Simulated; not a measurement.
# CH$_{3}$OSSi (charge −1): geometry relaxation

System: CH$_{3}$OSSi, charge −1.
Method: RKS PBE-D4/def2-SVPD.

Figures and captions count atoms from 1; the log counts them from 0 in places.

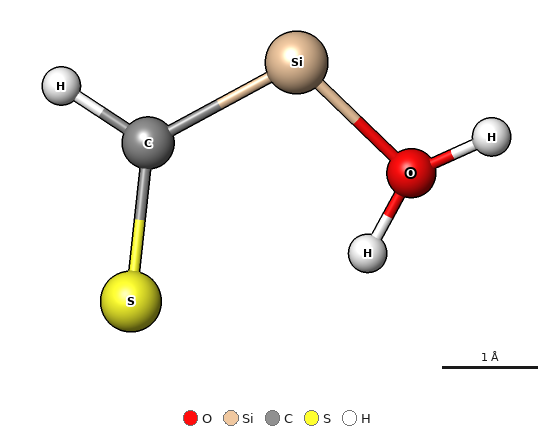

*The structure as given in the input (ball-and-stick view, seen on its broad side).*

Key numbers

| quantity | value |
| --- | --- |
| outcome | converged |
| total energy | −21826.8290 eV |
| mean-field energy | −21826.6261 eV |
| dispersion energy | −0.2029 eV |
| SCF solution under orbital rotations | stable |
| largest force (length of the vector) at the end | 0.032 eV/Å |
| hardware | 2 threads of Intel Xeon @ 2.50GHz, 11 GiB of memory available, shared host |
| wall time | 54 s (CPU time 1.7 min) |
| peak memory | 0.18 GiB |

The input
```yaml
crystal:
  periodic: [false, false, false]
  atoms:
    - {symbol: O, position_ang: [-1.046870, 1.059165, -0.972697]}
    - {symbol: Si, position_ang: [-0.094936, 0.967995, 0.419942]}
    - {symbol: C, position_ang: [0.745030, -0.637573, 0.336151]}
    - {symbol: S, position_ang: [0.944078, -1.504277, -1.088609]}
    - {symbol: H, position_ang: [-0.819204, 0.278993, -1.508682]}
    - {symbol: H, position_ang: [-1.435211, 1.946644, -1.022422]}
    - {symbol: H, position_ang: [1.307412, -0.979465, 1.211622]}
basis:
  gaussian: {orbitals: def2-SVPD}
total_charge: -1
hamiltonian: {xc: pbe, dispersion: d4}
relax: {f_tol: 0.03, max_steps: 250}
```

Run as:
```bash
dft run in.yaml --threads 2 --pin off --events-out ev --progress --plain --max-ram 4352MiB
```

Log
```
Functional definition: PBE
  name "PBE"
  cite "Perdew, Burke & Ernzerhof, Phys. Rev. Lett. 77, 3865 (1996) doi:10.1103/PhysRevLett.77.3865"
  parent pbe
  parameter kappa = 0.804
  parameter beta = 0.06672455060314922
  exchange = pbe_x(kappa = kappa, mu = beta*pi^2/3)
  correlation = pbe_c(beta = beta)
1044 factors; their error is unknown
mean field evaluation 1: about -21816.1008 eV, gradient 4.9e1 eV
mean field evaluation 2: about -21688.2847 eV, gradient 1.7e2 eV
mean field evaluation 4: about -21818.1903 eV, gradient 3.9e1 eV
mean field evaluation 8: about -21824.1397 eV, gradient 3.7e-1 eV
mean field evaluation 16: about -21824.1087 eV, gradient 2.3e-3 eV
mean field -21824.10870187 eV, -802.0212018816 hartree, gradient 3.0e-5 eV, S^2 0.000000; 1 other end points of the search recorded, 0 dependent functions left out
the calculation of the forces begins
reference -21824.10874366 eV, -802.0212034172 hartree; 24, 24 occupied and 94, 94 virtual orbitals, 1044 factors
relax step   1: F+E_penalty+E_count = -21824.31070939 eV  Δ(F+E_penalty+E_count) = +0.000e0 eV  max|allowed force component| = 5.506e0 eV/Å  Δτ_max = 0.0000 Å  (49 SCF iters, accepted)
these checks for a lower state are left out or cut short: starts, cluster_reference, orbital_swaps, neighbouring_geometries, increment
1044 factors; their error is unknown
mean field evaluation 32: about -21825.1183 eV, gradient 5.5e-4 eV
mean field -21825.11826157 eV, -802.0583025161 hartree, gradient 1.7e-5 eV, S^2 0.000000; 0 other end points of the search recorded, 0 dependent functions left out
[... from here on the field's lines of each further geometry are left out, up to the last ...]
relax step   2: F+E_penalty+E_count = -21825.32308770 eV  Δ(F+E_penalty+E_count) = -1.012e0 eV  max|allowed force component| = 2.852e0 eV/Å  Δτ_max = 0.1949 Å  (38 SCF iters, accepted)
relax step   3: F+E_penalty+E_count = -21825.89042695 eV  Δ(F+E_penalty+E_count) = -5.673e-1 eV  max|allowed force component| = 1.169e0 eV/Å  Δτ_max = 0.1951 Å  (39 SCF iters, accepted)
relax step   4: F+E_penalty+E_count = -21826.07196823 eV  Δ(F+E_penalty+E_count) = -1.815e-1 eV  max|allowed force component| = 1.984e0 eV/Å  Δτ_max = 0.1940 Å  (38 SCF iters, accepted)
relax step   5: F+E_penalty+E_count = -21826.18971981 eV  Δ(F+E_penalty+E_count) = -1.178e-1 eV  max|allowed force component| = 3.525e0 eV/Å  Δτ_max = 0.1996 Å  (39 SCF iters, accepted)
relax step   6: F+E_penalty+E_count = -21826.19236784 eV  Δ(F+E_penalty+E_count) = -2.648e-3 eV  max|allowed force component| = 2.000e0 eV/Å  Δτ_max = 0.1947 Å  (38 SCF iters, accepted)
relax step   7: F+E_penalty+E_count = -21826.61632246 eV  Δ(F+E_penalty+E_count) = -4.240e-1 eV  max|allowed force component| = 5.678e-1 eV/Å  Δτ_max = 0.2000 Å  (38 SCF iters, accepted)
relax step   8: F+E_penalty+E_count = -21826.67187789 eV  Δ(F+E_penalty+E_count) = -5.556e-2 eV  max|allowed force component| = 4.175e-1 eV/Å  Δτ_max = 0.0995 Å  (33 SCF iters, accepted)
relax step   9: F+E_penalty+E_count = -21826.70153507 eV  Δ(F+E_penalty+E_count) = -2.966e-2 eV  max|allowed force component| = 2.148e-1 eV/Å  Δτ_max = 0.1412 Å  (38 SCF iters, accepted)
relax step  10: F+E_penalty+E_count = -21826.61040181 eV  Δ(F+E_penalty+E_count) = +9.113e-2 eV  max|allowed force component| = 1.380e0 eV/Å  Δτ_max = 0.1920 Å  (38 SCF iters, rejected (line search))
relax step  11: F+E_penalty+E_count = -21826.73130830 eV  Δ(F+E_penalty+E_count) = -2.977e-2 eV  max|allowed force component| = 2.251e-1 eV/Å  Δτ_max = 0.0934 Å  (32 SCF iters, accepted)
relax step  12: F+E_penalty+E_count = -21826.74772976 eV  Δ(F+E_penalty+E_count) = -1.642e-2 eV  max|allowed force component| = 3.827e-1 eV/Å  Δτ_max = 0.0958 Å  (32 SCF iters, accepted)
relax step  13: F+E_penalty+E_count = -21826.77226056 eV  Δ(F+E_penalty+E_count) = -2.453e-2 eV  max|allowed force component| = 2.307e-1 eV/Å  Δτ_max = 0.1500 Å  (31 SCF iters, accepted)
relax step  14: F+E_penalty+E_count = -21826.73266434 eV  Δ(F+E_penalty+E_count) = +3.960e-2 eV  max|allowed force component| = 2.288e0 eV/Å  Δτ_max = 0.1950 Å  (39 SCF iters, rejected (line search))
relax step  15: F+E_penalty+E_count = -21826.79360388 eV  Δ(F+E_penalty+E_count) = -2.134e-2 eV  max|allowed force component| = 2.403e-1 eV/Å  Δτ_max = 0.0975 Å  (32 SCF iters, accepted)
relax step  16: F+E_penalty+E_count = -21826.80866349 eV  Δ(F+E_penalty+E_count) = -1.506e-2 eV  max|allowed force component| = 3.130e-1 eV/Å  Δτ_max = 0.1000 Å  (32 SCF iters, accepted)
relax step  17: F+E_penalty+E_count = -21826.82744299 eV  Δ(F+E_penalty+E_count) = -1.878e-2 eV  max|allowed force component| = 3.556e-2 eV/Å  Δτ_max = 0.1500 Å  (38 SCF iters, accepted)
relax step  18: F+E_penalty+E_count = -21826.82851487 eV  Δ(F+E_penalty+E_count) = -1.072e-3 eV  max|allowed force component| = 6.344e-2 eV/Å  Δτ_max = 0.0276 Å  (33 SCF iters, accepted)
the calculation of the forces begins
reference -21826.62610411 eV, -802.1137147077 hartree; 24, 24 occupied and 94, 94 virtual orbitals, 1044 factors
relax step  19: F+E_penalty+E_count = -21826.82893817 eV  Δ(F+E_penalty+E_count) = -4.233e-4 eV  max|allowed force component| = 2.589e-2 eV/Å  Δτ_max = 0.0154 Å  (33 SCF iters, accepted)
```

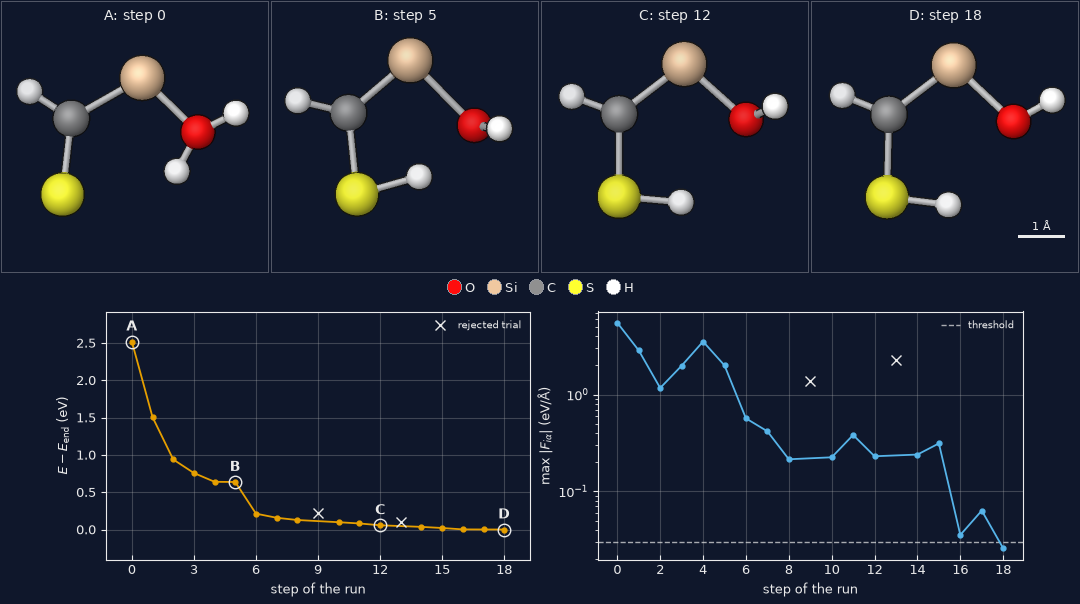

*Frames of the relaxation (ball-and-stick view, seen on its broad side) above the curves, on which the letters mark them (the first geometry is step 0 here and step 1 in the log).*

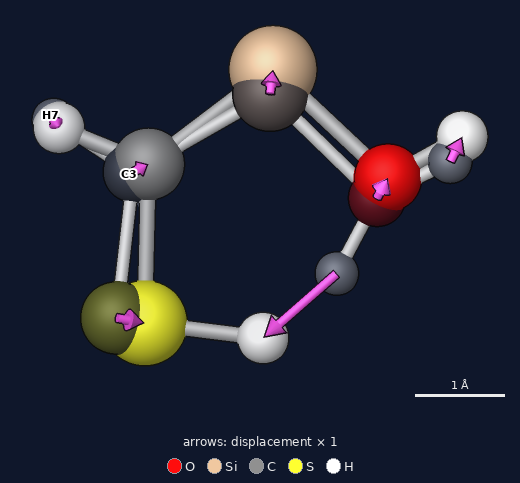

*Start (faint) and end (solid) with the displacements as pink arrows, at true length (ball-and-stick view, seen on its broad side). The two geometries are laid on each other by the best rigid fit.*

The energy falls by 2.518 eV in 18 geometry steps. The largest force component goes from 5.5 to 0.026 eV/Å. The line search rejected the trial steps at points 9, 13 (counted from 0) and went back. H5 moves most after the best rigid fit: 1.11 Å. By element the largest moves are H 1.11 Å, S 0.35 Å, Si 0.29 Å, O 0.29 Å, C 0.20 Å. Distances before and after: O1–H5 0.974 → 2.310 Å, S4–H5 2.543 → 1.367 Å, C3–S4 1.680 → 1.802 Å, O1–Si2 1.689 → 1.799 Å. New bonds form: S4–H5 (2.54 → 1.37 Å). Bonds break: O1–H5 (0.97 → 2.31 Å). Among the angles that change: S4–C3–H7 117.1° → 110.6°, O1–Si2–C3 105.7° → 100.2°, Si2–C3–S4 123.4° → 128.3°. (Atoms are counted from 1 in the order of the input.)

```
1044 factors; their error is unknown
mean field -21826.62605820 eV, -802.1137130204 hartree, gradient 9.4e-6 eV, S^2 0.000000; 1 other end points of the search recorded, 0 dependent functions left out
the calculation of the forces begins
reference -21826.62610411 eV, -802.1137147077 hartree; 24, 24 occupied and 94, 94 virtual orbitals, 1044 factors
Total energy: -21826.82898408 eV, -802.1211704088 hartree
Atom 0 at    -1.059751     1.313872    -0.870368 Å, force     0.010979    -0.013433    -0.001580 eV/Å
Atom 1 at    -0.149087     1.097950     0.666476 Å, force    -0.000921     0.009314     0.011338 eV/Å
Atom 2 at     0.683808    -0.439852     0.325803 Å, force    -0.018080     0.023787    -0.003512 eV/Å
Atom 3 at     0.597614    -1.448857    -1.164277 Å, force     0.009039    -0.025891    -0.016772 eV/Å
Atom 4 at    -0.265654    -0.628866    -1.836449 Å, force    -0.005902     0.009153     0.002488 eV/Å
Atom 5 at    -1.563690     2.139613    -0.814596 Å, force     0.000533    -0.000672     0.003195 eV/Å
Atom 6 at     1.357058    -0.902377     1.068716 Å, force     0.004353    -0.002258     0.004843 eV/Å
Dipole moment:    -0.133903    -0.077167    -0.373352 e Å
```

Trajectory as extended XYZ (Å, eV, eV/Å), 19 frames, from step=1 to step=19
```
7
Properties=species:S:1:pos:R:3:forces:R:3 step=1 energy=-21824.31071
O    -1.0469    1.0592   -0.9727   -1.5687   0.2236  -1.1925
Si   -0.0949    0.9680    0.4199    2.7253   0.0023   5.5057
C     0.7450   -0.6376    0.3362   -0.6485   2.0779   1.0013
S     0.9441   -1.5043   -1.0886   -0.5555  -1.0353  -2.2876
H    -0.8192    0.2790   -1.5087    0.2671  -1.7026  -2.5237
H    -1.4352    1.9466   -1.0224   -0.4131   0.3616  -0.9440
H     1.3074   -0.9795    1.2116    0.1934   0.0724   0.4409
7
Properties=species:S:1:pos:R:3:forces:R:3 step=2 energy=-21825.32309
O    -0.9886    1.0151   -0.9706   -1.0482   0.8323  -0.3756
Si   -0.1293    0.9877    0.5801    1.4277  -0.1951   2.8521
C     0.7806   -0.5538    0.3267   -0.4508   0.9907   0.7534
S     0.7659   -1.4544   -1.1496   -0.6064  -0.0488  -1.0168
H    -0.7132    0.2264   -1.5402    0.4671  -1.0945  -1.3271
H    -1.4358    1.8862   -1.0686    0.0538  -0.5272  -0.8045
H     1.3207   -0.9756    1.1974    0.1567   0.0426  -0.0814
7
Properties=species:S:1:pos:R:3:forces:R:3 step=3 energy=-21825.89043
O    -0.9502    0.9745   -0.9598   -0.8523   1.1687   0.3753
Si   -0.1327    1.0144    0.7293    0.4840  -0.3965   0.6720
C     0.7304   -0.5243    0.3601    0.0450   0.3426   0.4527
S     0.6160   -1.3453   -1.2104   -0.3064   0.1883  -0.1244
H    -0.6250    0.1629   -1.5563    0.6355  -0.7835  -0.3749
H    -1.4131    1.8196   -1.1477    0.1358  -0.5213  -0.5674
H     1.3749   -0.9703    1.1601   -0.1417   0.0017  -0.4333
7
Properties=species:S:1:pos:R:3:forces:R:3 step=4 energy=-21826.07197
O    -1.0077    0.9272   -0.9083   -1.2294   1.9841   0.4081
Si   -0.1819    1.0129    0.8602    0.2973  -0.3538  -0.5995
C     0.7729   -0.4327    0.3376   -0.2463  -0.4753   0.5694
S     0.4370   -1.2745   -1.2324    0.6544   0.0571   0.2440
H    -0.4460    0.1250   -1.4916    0.2586  -0.7768  -0.2173
H    -1.3689    1.7738   -1.2785    0.4561  -0.7251   0.1703
H     1.3949   -1.0002    1.0883   -0.1907   0.2898  -0.5750
7
Properties=species:S:1:pos:R:3:forces:R:3 step=5 energy=-21826.18972
O    -1.1841    0.9919   -0.8408    0.8060  -3.3243   2.2492
Si   -0.1579    1.0309    0.8315   -0.3576   0.0319  -0.4569
C     0.7148   -0.4573    0.3635    0.0894  -0.2669   0.0551
S     0.4975   -1.2624   -1.2259   -0.3611   0.9557  -0.2013
H    -0.3917    0.0590   -1.4937    0.1536  -1.0687   0.1714
H    -1.2841    1.7710   -1.2962   -0.3141   3.5251  -1.8347
H     1.4058   -1.0017    1.0370   -0.0161   0.1471   0.0172
7
Properties=species:S:1:pos:R:3:forces:R:3 step=6 energy=-21826.19237
O    -1.3553    1.0350   -0.7586    1.2040   1.9996  -0.6866
Si   -0.1689    1.0332    0.8389   -0.9805   0.0335  -0.6030
C     0.5718   -0.5372    0.4316    1.9216  -0.4186   0.1445
S     0.5293   -1.2051   -1.2474   -0.3054   0.1372   0.1156
H    -0.3176   -0.0822   -1.4505   -0.3047  -0.4204  -0.6228
H    -1.1690    1.8430   -1.3811   -0.3919  -1.7627   1.6754
H     1.5100   -0.9551    0.9425   -1.1430   0.4315  -0.0231
7
Properties=species:S:1:pos:R:3:forces:R:3 step=7 energy=-21826.61632
O    -1.2913    1.0778   -0.7578    0.1103  -0.2651   0.5678
Si   -0.2604    0.9838    0.8145   -0.1965   0.0657  -0.2671
C     0.7094   -0.4499    0.3424    0.1889   0.1663   0.4565
S     0.5427   -1.2006   -1.2692   -0.0043  -0.1193  -0.0888
H    -0.4505   -0.2243   -1.4972    0.0124  -0.2568  -0.3766
H    -1.1051    1.8688   -1.2800    0.1062   0.3310  -0.0362
H     1.4554   -0.9242    1.0225   -0.2171   0.0781  -0.2555
7
Properties=species:S:1:pos:R:3:forces:R:3 step=8 energy=-21826.67188
O    -1.3281    1.0996   -0.7234    0.1497  -0.2591   0.4175
Si   -0.2701    0.9951    0.7970   -0.2411   0.0984  -0.0753
C     0.6996   -0.4284    0.3281    0.1916   0.0316   0.3269
S     0.5616   -1.2351   -1.2605   -0.0921  -0.0095  -0.0916
H    -0.4281   -0.2973   -1.5610   -0.0172  -0.2298  -0.3209
H    -1.0727    1.8894   -1.2157    0.0321   0.3663  -0.1718
H     1.4381   -0.8919    1.0108   -0.0230   0.0021  -0.0847
7
Properties=species:S:1:pos:R:3:forces:R:3 step=9 energy=-21826.70154
O    -1.3027    1.1310   -0.7355   -0.0894  -0.0455   0.1091
Si   -0.3468    0.9522    0.8100    0.0906   0.1579  -0.0047
C     0.6976   -0.4151    0.3280    0.0269   0.0456   0.1673
S     0.5595   -1.2763   -1.2402   -0.0747   0.1001  -0.1111
H    -0.4614   -0.4114   -1.6374    0.2120  -0.2148  -0.0510
H    -1.0311    1.9692   -1.1441   -0.0551   0.0649  -0.0286
H     1.4853   -0.8181    0.9944   -0.1103  -0.1082  -0.0810
7
Properties=species:S:1:pos:R:3:forces:R:3 step=10 energy=-21826.61040 accepted=F
O    -1.4485    1.2261   -0.6543    1.3797   1.2611  -0.8058
Si   -0.3401    0.9677    0.7680   -0.0961   0.1985   0.5791
C     0.7200   -0.3931    0.3087   -0.4182   0.3098  -0.1099
S     0.6308   -1.2602   -1.2442    0.3134  -0.5068  -0.2678
H    -0.4560   -0.5713   -1.6881   -0.2294   0.1623  -0.1278
H    -0.9577    1.9950   -1.1156   -1.0975  -1.3778   0.6553
H     1.4518   -0.8326    1.0009    0.1481  -0.0470   0.0768
7
Properties=species:S:1:pos:R:3:forces:R:3 step=11 energy=-21826.73131
O    -1.3278    1.1543   -0.7138    0.1516  -0.0891   0.1783
Si   -0.2942    0.9996    0.7868   -0.0899   0.0911  -0.0082
C     0.6993   -0.4091    0.3283   -0.0368   0.0214  -0.0092
S     0.5941   -1.2959   -1.2290   -0.1897   0.0781  -0.1434
H    -0.4247   -0.4732   -1.6970    0.2251  -0.1793   0.0411
H    -1.0929    2.0094   -1.1073   -0.0956   0.1276  -0.0903
H     1.4464   -0.8537    1.0074    0.0352  -0.0499   0.0318
7
Properties=species:S:1:pos:R:3:forces:R:3 step=12 energy=-21826.74773
O    -1.3129    1.1622   -0.7136    0.2210   0.3827  -0.0500
Si   -0.2687    1.0261    0.7732   -0.0482   0.0176  -0.0578
C     0.6988   -0.4051    0.3255   -0.0456  -0.0410  -0.0253
S     0.5901   -1.3300   -1.2150    0.1534  -0.1574   0.0758
H    -0.3741   -0.5167   -1.7374   -0.1353   0.1163  -0.0997
H    -1.1623    2.0627   -1.0684   -0.1888  -0.3053   0.1100
H     1.4294   -0.8676    1.0109    0.0436  -0.0127   0.0470
7
Properties=species:S:1:pos:R:3:forces:R:3 step=13 energy=-21826.77226
O    -1.2879    1.2024   -0.7227    0.1487   0.2241  -0.1364
Si   -0.2325    1.0515    0.7367    0.0422  -0.0021   0.0479
C     0.6950   -0.4183    0.3245   -0.0812   0.0170  -0.0446
S     0.6020   -1.3870   -1.1901    0.0439  -0.1035   0.0038
H    -0.3165   -0.5763   -1.7964   -0.0577   0.0694  -0.0279
H    -1.2733    2.1381   -1.0013   -0.1140  -0.2307   0.1062
H     1.4136   -0.8789    1.0247    0.0182   0.0258   0.0510
7
Properties=species:S:1:pos:R:3:forces:R:3 step=14 energy=-21826.73266 accepted=F
O    -1.1925    1.2097   -0.7804   -0.5574   2.2879  -0.4724
Si   -0.1782    1.0829    0.7009    0.1136  -0.1347  -0.0065
C     0.6992   -0.4316    0.3247   -0.0448   0.0296   0.1153
S     0.5855   -1.4409   -1.1645   -0.1296   0.1342  -0.0931
H    -0.2583   -0.5813   -1.8335    0.1074  -0.1223   0.0965
H    -1.4428    2.1962   -0.9244    0.5383  -2.2676   0.4021
H     1.3875   -0.9035    1.0524   -0.0275   0.0729  -0.0419
7
Properties=species:S:1:pos:R:3:forces:R:3 step=15 energy=-21826.79360
O    -1.2329    1.2083   -0.7625    0.0969   0.2403  -0.0445
Si   -0.2114    1.0626    0.7233    0.0414  -0.0435  -0.0919
C     0.6915   -0.4273    0.3261   -0.0954   0.0521   0.0177
S     0.5765   -1.4209   -1.1718    0.0258  -0.0318  -0.0075
H    -0.2783   -0.5734   -1.8262   -0.0014   0.0169   0.0350
H    -1.3539    2.1574   -0.9500   -0.0716  -0.2213   0.0837
H     1.4088   -0.8752    1.0365    0.0043  -0.0127   0.0074
7
Properties=species:S:1:pos:R:3:forces:R:3 step=16 energy=-21826.80866
O    -1.1970    1.2411   -0.7919    0.0552   0.3130  -0.0211
Si   -0.1888    1.0778    0.6971    0.0224  -0.0495  -0.0729
C     0.6842   -0.4339    0.3235   -0.0669   0.0450   0.0081
S     0.5837   -1.4515   -1.1600   -0.0207   0.0097  -0.0244
H    -0.2473   -0.6098   -1.8517    0.0163  -0.0056   0.0460
H    -1.4268    2.1850   -0.8874   -0.0154  -0.3061   0.0500
H     1.3923   -0.8771    1.0457    0.0091  -0.0065   0.0141
7
Properties=species:S:1:pos:R:3:forces:R:3 step=17 energy=-21826.82744
O    -1.0879    1.3201   -0.8571    0.0356  -0.0116   0.0131
Si   -0.1572    1.0958    0.6674   -0.0013   0.0067  -0.0150
C     0.6785   -0.4394    0.3211   -0.0105   0.0045  -0.0123
S     0.6030   -1.4678   -1.1580   -0.0036   0.0027  -0.0070
H    -0.2467   -0.6572   -1.8577   -0.0063   0.0177   0.0160
H    -1.5506    2.1704   -0.8039   -0.0051  -0.0246   0.0010
H     1.3611   -0.8905    1.0634   -0.0089   0.0046   0.0042
7
Properties=species:S:1:pos:R:3:forces:R:3 step=18 energy=-21826.82852
O    -1.0729    1.3118   -0.8627    0.0334  -0.0299   0.0048
Si   -0.1532    1.0967    0.6697   -0.0012  -0.0024  -0.0190
C     0.6802   -0.4397    0.3225    0.0146   0.0255   0.0634
S     0.5977   -1.4552   -1.1605    0.0013  -0.0344  -0.0453
H    -0.2574   -0.6363   -1.8433   -0.0126   0.0139  -0.0030
H    -1.5541    2.1509   -0.8147   -0.0213   0.0184   0.0049
H     1.3600   -0.8967    1.0642   -0.0141   0.0087  -0.0058
7
Properties=species:S:1:pos:R:3:forces:R:3 step=19 energy=-21826.82894
O    -1.0598    1.3139   -0.8704    0.0110  -0.0134  -0.0016
Si   -0.1491    1.0979    0.6665   -0.0009   0.0093   0.0113
C     0.6838   -0.4399    0.3258   -0.0181   0.0238  -0.0035
S     0.5976   -1.4489   -1.1643    0.0090  -0.0259  -0.0168
H    -0.2657   -0.6289   -1.8364   -0.0059   0.0092   0.0025
H    -1.5637    2.1396   -0.8146    0.0005  -0.0007   0.0032
H     1.3571   -0.9024    1.0687    0.0044  -0.0023   0.0048
```

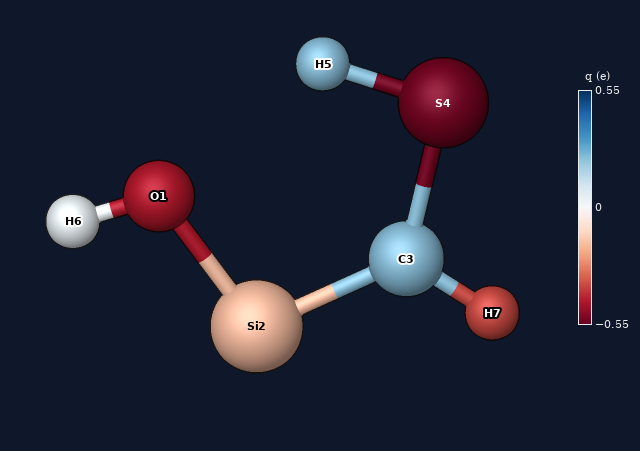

*Mulliken charges, as the colour of each atom (ball-and-stick view, seen at a tilt; atoms are numbered from 1 in the order of the input).*

By element: O −0.44, Si −0.17, C +0.23, S −0.53 and H −0.36 to +0.23 e.
